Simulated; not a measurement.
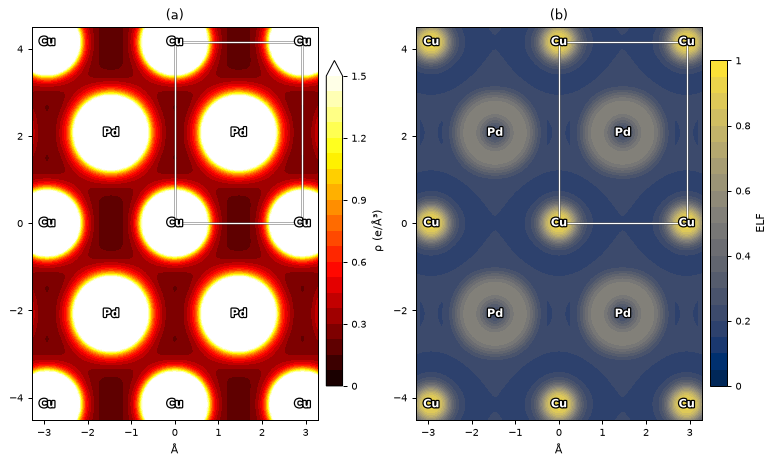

Figure. CuPd. (a) valence charge density (pseudo); (b) electron localisation function on the (101) plane of the conventional cell.

Space group Pmmm; changed on purpose from its base cell (normal strain along x -0.0733, normal strain along y +0.0733); computed without spin polarisation.

The calculation used DFT LDA, scalar-relativistic, plane waves, PAW.

The density is the valence pseudo-density of a PAW calculation; it isn't the true density close to the nuclei.

Describe what can be read from this map.

The plane passes through Cu and Pd nuclei.
Cu–Pd (2.54 Å): ρ is about 0.35 e/Å³ halfway; the ELF is about 0.20 at the midpoint: no localised pair shows between them.
Between the atoms the lowest density in this plane is 0.18 e/Å³.
The features right at Cu and Pd lie inside the PAW spheres, where the map follows smoothed inner orbitals and isn't to be read closely.

Run time: the LDA single point behind this (2 atoms in its input) needed 17 s (wall time) on one thread of Intel Xeon 6975P-C (Granite Rapids), with a peak memory of 0.71 GiB. The host was shared, and the program was a development build.
